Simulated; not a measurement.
## Li₂MnO₂: single-point calculation

The run: single-point calculation of Li₂MnO₂ (10 atoms in the cell). Method and program: DFT PBE, scalar-relativistic, plane waves, PAW, spin-polarised.

The structure derives from an entry of the Crystallography Open Database. It belongs to a series of runs on one base structure; here: volume dafm2: 0.8 V/V0. Figures and captions count atoms from 1; the log counts them from 0 in places.

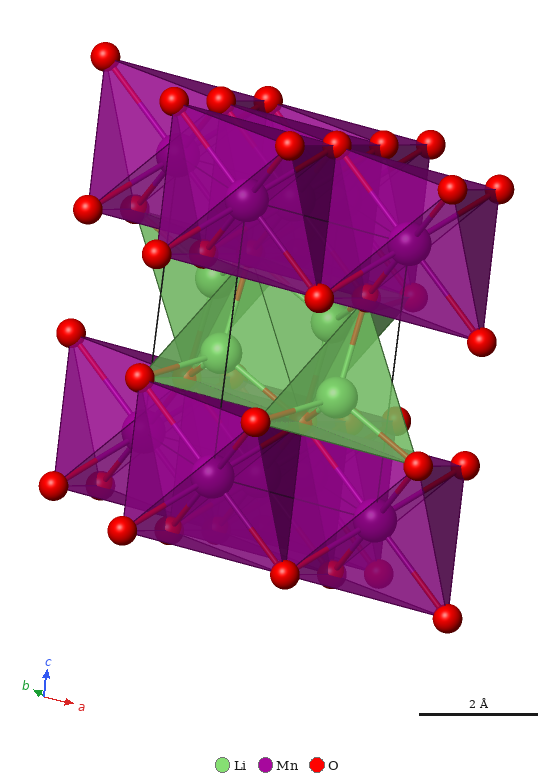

**Figure 1.** The structure (polyhedral view of the reduced cell, seen slightly off an axis; polyhedra are completed across the faces of the cell). An atom can appear more than once, as a periodic image.

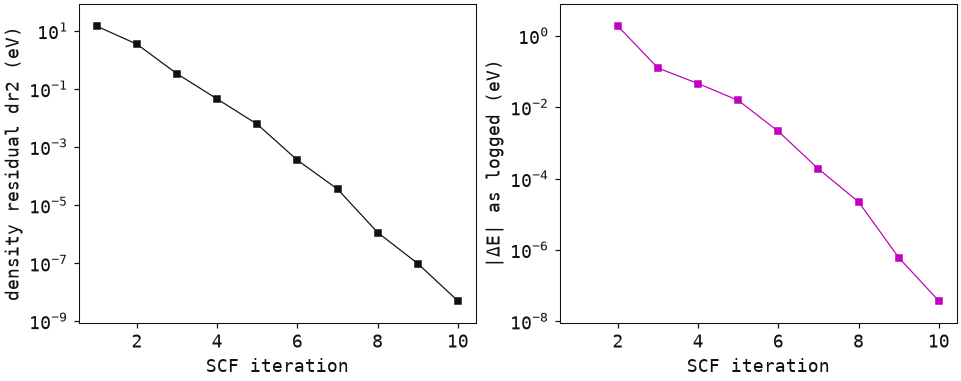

**Figure 2.** Convergence of the self-consistent field: density residual dr2 and size of the energy change against the SCF iteration. The residual falls at every step.

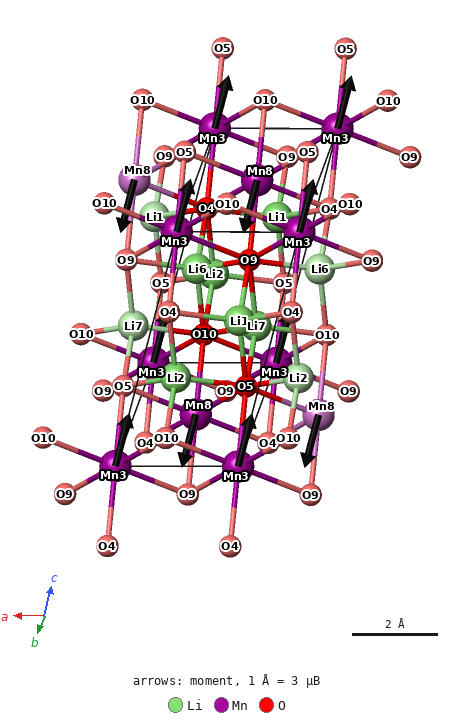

**Figure 3.** Magnetic moments of the sites as black arrows (ball-and-stick view of the reduced cell, seen at an oblique angle; neighbours outside the cell are drawn fainter; atoms are numbered from 1 in the order of the input); small moments hardly show. The run is collinear, so the axis drawn is arbitrary. Site moments: Mn3 (3.93 μB); Mn8 (−3.93 μB); O4, O5 (−0.06 μB); O9, O10 (0.06 μB). They are counted near the atoms and needn't add up to the moment of the cell.

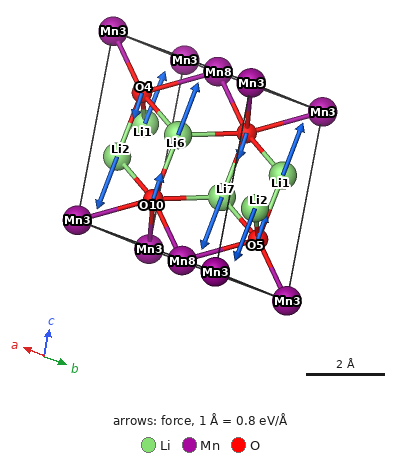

**Figure 4.** Forces on the atoms as blue arrows (ball-and-stick view of the reduced cell, seen at an oblique angle; atoms are numbered from 1 in the order of the input). The largest act on all 4 Li atoms (1.18 eV/Å); all 4 O atoms (0.58 eV/Å). The geometry is not a stationary point of this energy.

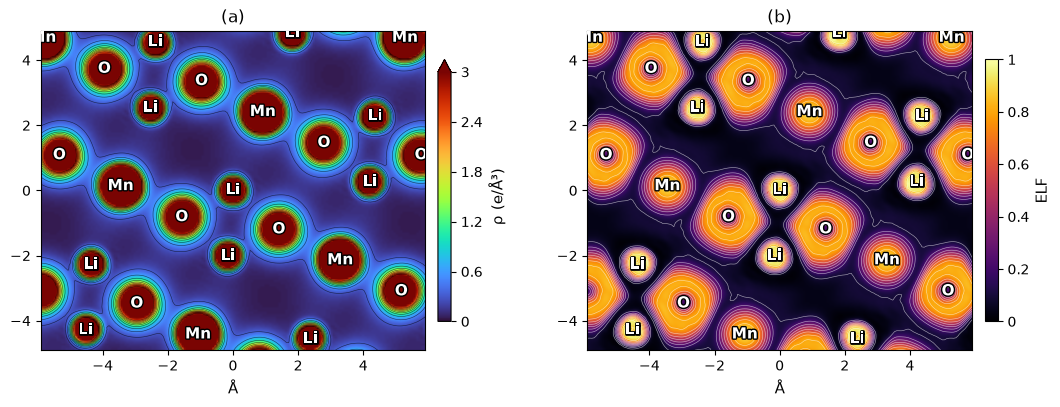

**Figure 5.** (a) valence pseudo-density; (b) electron localisation function on the (010) plane of the conventional cell of the magnetic structure. The section cuts through Li, Mn and O sites. Li–O (1.77 Å): ρ at the midpoint is about 0.6 e/Å³; the ELF is about 0.60 at the midpoint. Mn–O (2.11 Å): ρ at the midpoint is about 0.48 e/Å³; the ELF is about 0.15 at the midpoint. Li–O (1.85 Å): the density is about 0.49 e/Å³ at the midpoint; the ELF is about 0.55 at the midpoint. Away from the nuclei the density in this plane falls to 0.04 e/Å³ at its lowest. The strong features right at Li and Mn lie inside the PAW spheres (semicore, d or f shells) and say nothing about bonding. The fields are those of the smooth PAW valence density.

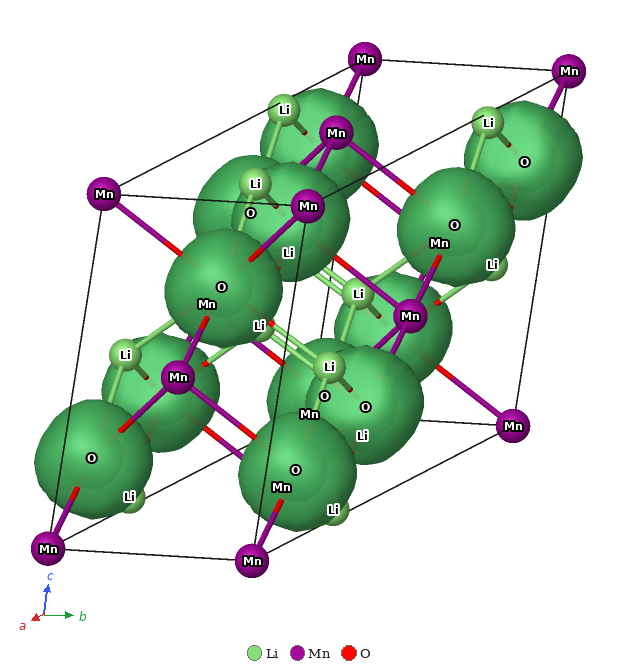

**Figure 6.** Isosurface of the electron localisation function at 0.75 (green), seen slightly off an axis. Core shells and regions of very low density are left out. Sticks mark near contacts. The outline is the cell set on symmetry axes of the magnetic structure. Along the contacts the grid gives the following. Li–O (1.77 Å): the ELF is about 0.60 at the midpoint. Mn–O (2.11 Å): the ELF is about 0.15 at the midpoint.

The input and output of the run follow.

The input
```yaml
crystal:
  lattice:
    - [2.9659747964, 0.0, 0.0]
    - [-1.4829873982, 2.5686095206, 4.9228691169]
    - [0.0, 0.0, 9.8457382339]
  atoms:
    - { symbol: Li, position: [0.6666666667, 0.3333333333, 0.0288333333] }
    - { symbol: Li, position: [0.3333333333, 0.6666666667, 0.9711666667] }
    - { symbol: Mn, position: [0.0, 0.0, 0.0], spin: 4.0 }
    - { symbol: O, position: [0.3333333333, 0.6666666667, 0.7911666667] }
    - { symbol: O, position: [0.6666666667, 0.3333333333, 0.2088333333] }
    - { symbol: Li, position: [0.6666666667, 0.3333333333, 0.5288333333] }
    - { symbol: Li, position: [0.3333333333, 0.6666666667, 0.4711666667] }
    - { symbol: Mn, position: [0.0, 0.0, 0.5], spin: -4.0 }
    - { symbol: O, position: [0.3333333333, 0.6666666667, 0.2911666667] }
    - { symbol: O, position: [0.6666666667, 0.3333333333, 0.7088333333] }
basis:
  ecutwfc: 420
kpoints:
  mp_grid: { grid: [10, 10, 10] }
hamiltonian:
  xc: pbe
scf:
  occupations: { method: gaussian, width: 0.02 }
output:
  forces: true
  stress: true
  eigenvalues: true
  populations: true
  write_density: true
  write_potential: true
  elf: true
  volumetric_format: npy
magnetization:
  spin_polarized: true
```

Command:
```bash
dft run input.yaml --threads 1 --pin off --max-ram 2560MiB --backend cpu --events-out ev --progress --plain --runs-dir out
```

The program's output
```
Engine: dft, x86_64-unknown-linux-gnu
Pseudopotentials: kind: paw
Pseudopotential: Li, paw, valence charge 3, recommended cutoff 420 eV (normal), Li.paw
Pseudopotential: Mn, paw, valence charge 15, recommended cutoff 420 eV (normal), Mn.paw
Pseudopotential: O, paw, valence charge 6, recommended cutoff 420 eV (normal), O.paw
Functional definition: PBE
  parameter kappa = 0.804
  parameter beta = 0.06672455060314922
  exchange = pbe_x(kappa = kappa, mu = beta*pi^2/3)
  correlation = pbe_c(beta = beta)
Crystal: 10 atoms, lattice volume = 75.009 Å³
Basis set: ecut = 420 eV, 1433 PW (Γ), exchange–correlation on 40×80×144 points (8 copies of the dense FFT grid, shifted against one another)
Bands: 47, of which v1, the nominal top of the filled ones, is band 33 counted from 1 (32 counted from 0)
Symmetry: 4 space group operations
Space group: C2/m (ITA 12), of the structure as read, at distance tolerance 4.2e-5 Å
Magnetic group: BNS 12.63 (UNI 70), of the structure as read, at distance tolerance 4.2e-5 Å
k-points: 282 of 1000
Non-local potential: Li, projectors of the file, l = 0: 3, l = 1: 2, l = 2: 1
Non-local potential: Mn, projectors of the file, l = 0: 3, l = 1: 2, l = 2: 3, l = 3: 1
Non-local potential: O, projectors of the file, l = 0: 2, l = 1: 2, l = 2: 1
PAW form: soft (Blöchl's): semilocal exchange-correlation on the pseudo side does not see the compensation charge
PAW one-centre angular grid: Li, 110 points (default); XC on 64 Gauss nodes
PAW one-centre angular grid: Mn, 590 points (default); XC on 64 Gauss nodes
PAW one-centre angular grid: O, 110 points (default); XC on 64 Gauss nodes
Initial density: superposition of atomic densities (chi_scale 0.1, normalization cell, long waves kept (reshape's long-wave potential 0.14 eV rms))
Starting moments: Σ|m| = 8 μB on 2 of 10 sites
Starting magnetic order: antiferromagnet; a translation exchanges its spin sublattices: spin-degenerate at every k-point
Initial wavefunctions: pseudopotential atomic-orbital guess
Functional: x = pbe(κ = 0.804, μ = 0.2195149727645171), c = pbe(β = 0.06672455060314922)
SCF iter   1: F=—  HF=-10892.244318 eV  |F-HF|=—  |Δ(HF+E_count)|=         —  Δρ=1.04e-1 (↑1.04e-1 ↓1.04e-1)  dr2=1.42e1  dr2_m=2.87e0  M=0.000 μB ∫|m|=9.154 μB  β_m=0.30  ethr=3.10e-3  ⟨swp⟩=5.6  Hψ=47093  notcnv=0  defer=284
Mixer restart at iter 1: flushing history
preconditioner: auto → Resta (q_TF=auto, 2.671 Å⁻¹)  ε∞=5.5  [insulator: Δε(μ)=0.814 eV  Ē_g=13.077 eV  σ=0.020 eV  W_gap=1.00  n_scr=22 (ndim 8)  ℏωp=27.8 eV  f_vac=0.000  D(μ)=0.00/eV (n_scr^D=0)  ε∞_Penn≈5.5]
spin=Collinear: Resta preconditioning applied to the charge; magnetization (m = ρ↑ − ρ↓) channel mixes plain (no charge-response kernel on spin).
SCF iter   2: F=—  HF=-10890.381807 eV  |F-HF|=—  |Δ(HF+E_count)|=    1.86e0  Δρ=5.41e-2 (↑5.41e-2 ↓5.41e-2)  dr2=3.42e0  dr2_m=1.02e0  M=0.000 μB ∫|m|=9.231 μB  β_m=0.44  ethr=3.10e-3  ⟨swp⟩=3.0  Hψ=27758  notcnv=0  defer=2421
SCF iter   3: F=—  HF=-10890.257263 eV  |F-HF|=—  |Δ(HF+E_count)|=   1.25e-1  Δρ=1.34e-2 (↑1.34e-2 ↓1.34e-2)  dr2=3.27e-1  dr2_m=3.71e-2  M=0.000 μB ∫|m|=9.195 μB  β_m=0.55  ethr=3.10e-3  ⟨swp⟩=3.0  Hψ=27661  notcnv=0  defer=1904
SCF iter   4: F=—  HF=-10890.303152 eV  |F-HF|=—  |Δ(HF+E_count)|=   4.59e-2  Δρ=4.49e-3 (↑4.49e-3 ↓4.49e-3)  dr2=4.43e-2  dr2_m=1.20e-3  M=0.000 μB ∫|m|=9.201 μB  β_m=0.70  ethr=4.95e-4  ⟨swp⟩=2.7  Hψ=19746  notcnv=0  defer=1768
SCF iter   5: F=—  HF=-10890.318650 eV  |F-HF|=—  |Δ(HF+E_count)|=   1.55e-2  Δρ=2.19e-3 (↑2.19e-3 ↓2.19e-3)  dr2=5.96e-3  dr2_m=7.97e-4  M=0.000 μB ∫|m|=9.206 μB  β_m=0.82  ethr=6.72e-5  ⟨swp⟩=2.6  Hψ=24815  notcnv=0  defer=1768
SCF iter   6: F=—  HF=-10890.320747 eV  |F-HF|=—  |Δ(HF+E_count)|=   2.10e-3  Δρ=4.68e-4 (↑4.68e-4 ↓4.68e-4)  dr2=3.46e-4  dr2_m=5.97e-5  M=0.000 μB ∫|m|=9.213 μB  β_m=0.91  ethr=9.03e-6  ⟨swp⟩=2.0  Hψ=20219  notcnv=0  defer=1768
SCF iter   7: F=—  HF=-10890.320933 eV  |F-HF|=—  |Δ(HF+E_count)|=   1.86e-4  Δρ=1.14e-4 (↑1.14e-4 ↓1.14e-4)  dr2=3.50e-5  dr2_m=8.93e-7  M=0.000 μB ∫|m|=9.212 μB  β_m=0.96  ethr=5.24e-7  ⟨swp⟩=2.0  Hψ=20010  notcnv=0  defer=1768
SCF iter   8: F=—  HF=-10890.320955 eV  |F-HF|=—  |Δ(HF+E_count)|=   2.22e-5  Δρ=2.45e-5 (↑2.45e-5 ↓2.45e-5)  dr2=1.12e-6  dr2_m=1.09e-7  M=0.000 μB ∫|m|=9.212 μB  β_m=0.98  ethr=5.30e-8  ⟨swp⟩=2.0  Hψ=18048  notcnv=0  defer=1768
SCF iter   9: F=—  HF=-10890.320956 eV  |F-HF|=—  |Δ(HF+E_count)|=   6.08e-7  Δρ=5.94e-6 (↑5.94e-6 ↓5.94e-6)  dr2=9.57e-8  dr2_m=7.02e-10  M=0.000 μB ∫|m|=9.212 μB  β_m=0.99  ethr=1.69e-9  ⟨swp⟩=2.0  Hψ=18117  notcnv=0  defer=1768
SCF iter  10: F=-10890.320956 eV  HF=-10890.320956 eV  |F-HF|=3.66e-9  |Δ(HF+E_count)|=   3.72e-8  Δρ=1.47e-6 (↑1.47e-6 ↓1.47e-6)  dr2=4.94e-9  dr2_m=1.97e-10  M=0.000 μB ∫|m|=9.212 μB  ethr=1.45e-10  ⟨swp⟩=12.8  Hψ=94974  notcnv=0
SCF 1 converged in 10 iterations: F = -10890.320956 eV  dr2 = 4.94e-9
  greatest PAW one-centre occupation: 1.005 electrons in one spin orbital (limit 2), on the Mn atom at site 7 (counted from 0), in its partial waves of l = 1
SCF converged after 10 iterations
Magnetization: 0.0000 μB (33.0000 up, 33.0000 down)
Absolute magnetization: 9.2120 μB (∫|ρ↑−ρ↓|, with the PAW one-centre terms)
Spin contamination: 4.8171 ħ² per cell (⟨S²⟩ above its minimum at these occupations)
Per-site moments (μB) at R_I (Å): [(-0.007118844415147913, 0.731046063867075), (-0.00711884441514697, 0.7310460638670747), (3.927997534081027, 0.8686928215220684), (-0.05518189919741773, 0.7310460638670747), (-0.05518189919741772, 0.731046063867075), (0.007118844415147851, 0.7310460638670747), (0.007118844415147056, 0.7310460638670755), (-3.927997534081027, 0.8686928215220684), (0.055181899197417617, 0.7310460638670755), (0.055181899197417714, 0.7310460638670747)]
Free energy (F): -10890.320956 eV
Harris-Foulkes:  -10890.320956 eV  (|F-HF|=3.66e-9)
Internal energy: -10890.320956 eV  (E = F + TS)
E sigma→0 (E₀):  -10890.320956 eV
Fermi energy:    12.787855 eV
--- Per-component energies (eV) ---
  E_band       = -744.938871
  E_kinetic    = 1422.000978
  E_local      = -5985.828094  (includes V_loc(G=0)·N_el)
  E_nonlocal   = 573.280700
  E_hartree    = 2397.263939
  E_xc         = -572.243266
  E_vxc        = -732.253108  (∫ρ·V_xc dr)
  E_paw        = -3335.020132  (= ΣΔE_a)
  E_vpaw       = -816.672024  (= ΣTr[D̂ρ^β])
  E_aug_tail   = 0.009965  (compensation charges beyond the density's cutoff)
  E_ewald      = -5389.785045
  E_smearing   = -0.000000  (= −TS)
  E_closure    = -0.000000  (closes the sum)
  Σ components = -10890.320956   (vs F -10890.320956, Δ=0.00e0)
--- Forces (eV/Å), atoms counted from 1 ---
  atom   1  Li     0.00000000    -0.00951358    -1.17650469
  atom   2  Li     0.00000000     0.00951358     1.17650469
  atom   3  Mn     0.00000000     0.00000000     0.00000000
  atom   4  O      0.00000000     0.04705780     0.58287667
  atom   5  O      0.00000000    -0.04705780    -0.58287667
  atom   6  Li     0.00000000    -0.00951358    -1.17650469
  atom   7  Li     0.00000000     0.00951358     1.17650469
  atom   8  Mn     0.00000000     0.00000000     0.00000000
  atom   9  O      0.00000000     0.04705780     0.58287667
  atom  10  O      0.00000000    -0.04705780    -0.58287667
  max |Σ_I F_I| component: 0.00e0 eV/Å
--- Stress (GPa, compression-positive) ---
       37.197896       0.000000       0.000000
        0.000000      34.144630       0.339905
        0.000000       0.339886      40.246179
  P = ⅓ Tr σ = 37.1962 GPa (371.962 kbar)
--- Band table (eV; the first three rows and the last of 564) ---
  k-point 0 ↑: bands = ["-68.8109", "-64.0656", "-37.6229", "-37.6036", "-37.5814", "-33.6993", "-33.4952", "-33.3319", "-33.1979", "-32.9771", "-32.9444", "-32.9268", "-7.8600", "-7.1541", "-7.0886", "-7.0078", "4.4309", "4.9876", "5.1551", "6.3285", "6.4567", "7.1751", "7.2027", "7.6017", "7.8968", "8.5337", "8.8115", "8.8132", "9.5908", "10.3757", "10.5095", "11.9447", "12.1544", "13.3490", "14.5086", "14.5491", "15.0621", "15.5120", "15.7182", "15.7187", "18.7555", "20.6425", "20.9811", "21.1491", "23.7346", "23.7574", "24.4373"]
  k-point 1 ↑: bands = ["-68.8109", "-64.0656", "-37.6229", "-37.6036", "-37.5814", "-33.6959", "-33.5045", "-33.3245", "-33.1989", "-32.9772", "-32.9450", "-32.9268", "-7.8438", "-7.1616", "-7.1031", "-7.0071", "4.4752", "5.0371", "5.1819", "6.3594", "6.4869", "7.1632", "7.1916", "7.5431", "7.8766", "8.4881", "8.6655", "8.7340", "9.6062", "10.3929", "10.5409", "11.9796", "12.1461", "13.3367", "14.4816", "14.5423", "15.1729", "15.5355", "15.6760", "15.8762", "18.8336", "20.3908", "20.9298", "21.3908", "23.5341", "23.7338", "24.3853"]
  k-point 2 ↑: bands = ["-68.8109", "-64.0656", "-37.6228", "-37.6036", "-37.5814", "-33.6860", "-33.5277", "-33.3066", "-33.2022", "-32.9773", "-32.9465", "-32.9268", "-7.7964", "-7.2043", "-7.1170", "-7.0109", "4.6035", "5.1797", "5.2566", "6.4264", "6.5719", "7.0668", "7.2423", "7.4024", "7.8207", "8.2841", "8.3723", "8.5258", "9.6409", "10.4307", "10.6009", "12.0691", "12.1308", "13.3023", "14.4223", "14.5245", "15.4677", "15.5973", "15.6680", "16.1733", "19.0435", "20.0494", "20.7312", "21.8160", "23.0386", "23.6863", "24.2200"]
  k-point 281 ↓: bands = ["-68.8055", "-64.0593", "-37.6522", "-37.6146", "-37.5948", "-33.5002", "-33.4978", "-33.3273", "-33.3253", "-33.0079", "-32.9862", "-32.9374", "-7.1534", "-7.0753", "-7.0528", "-6.9582", "4.9347", "5.4290", "5.5105", "5.8846", "6.0118", "6.3953", "6.5234", "6.6348", "6.7766", "7.1174", "7.2043", "7.3671", "10.2333", "10.5630", "10.8281", "12.2167", "12.2896", "13.8684", "13.9407", "15.0783", "15.8040", "15.8555", "17.7964", "17.8752", "18.8033", "19.8573", "22.1322", "22.3672", "22.5979", "23.0611", "23.1717"]
--- Löwdin populations: 10 sites ---
  site symbol       q [e]    m [muB]
     0     Li      2.2647    -0.0048
     1     Li      2.2647    -0.0048
     2     Mn     13.8773     4.4022
     3      O      7.1615    -0.0752
     4      O      7.1615    -0.0752
     5     Li      2.2647     0.0048
     6     Li      2.2647     0.0048
     7     Mn     13.8773    -4.4022
     8      O      7.1615     0.0752
     9      O      7.1615     0.0752
  spilling = 0.008185 (of n_electrons = 66.000000)
```

File populations.tsv
```
# site	symbol	l	j	q_up	q_dn
# orbitals = lowdin
# n_electrons = 66.000000
# spilling = 0.008185
0	Li	0_1S	-	0.951651	0.951904
0	Li	0_2S	-	0.178306	0.182885
1	Li	0_1S	-	0.951651	0.951904
1	Li	0_2S	-	0.178306	0.182885
2	Mn	0_3S	-	0.998373	0.998460
2	Mn	0_4S	-	0.217710	0.192937
2	Mn	1_3P	-	2.997169	2.996488
2	Mn	2_3D	-	4.926525	0.549661
3	O	0_2S	-	0.892080	0.902014
3	O	1_2P	-	2.651065	2.716380
4	O	0_2S	-	0.892080	0.902014
4	O	1_2P	-	2.651065	2.716380
5	Li	0_1S	-	0.951904	0.951651
5	Li	0_2S	-	0.182885	0.178306
6	Li	0_1S	-	0.951904	0.951651
6	Li	0_2S	-	0.182885	0.178306
7	Mn	0_3S	-	0.998460	0.998373
7	Mn	0_4S	-	0.192937	0.217710
7	Mn	1_3P	-	2.996488	2.997169
7	Mn	2_3D	-	0.549661	4.926525
8	O	0_2S	-	0.902014	0.892080
8	O	1_2P	-	2.716380	2.651065
9	O	0_2S	-	0.902014	0.892080
9	O	1_2P	-	2.716380	2.651065
```

Summary

| quantity | value |
| --- | --- |
| outcome | converged |
| space group (tolerance 0.01 Å) | P-3m1 (164) |
| electrons treated | 66 |
| free energy | −10890.3210 eV |
| Fermi energy | 12.788 eV |
| gap on the k-point mesh | 0.81 eV |
| net moment of the cell | 0.00 μB |
| integrated absolute moment | 9.21 μB |
| pressure | 37.20 GPa |
| largest force (length of the vector) | 1.177 eV/Å |
| hardware | 1 thread of Intel Xeon @ 2.80GHz (Skylake/Cascade Lake), 24 GiB of memory available, shared host |
| wall time | 94 s |
| peak memory | 1.4 GiB |

Notes

Semilocal DFT without U tends to delocalise the d electrons of such compounds and to underestimate the gap. The cell is under a pressure of 37 GPa at this level, so it is not at its equilibrium volume.
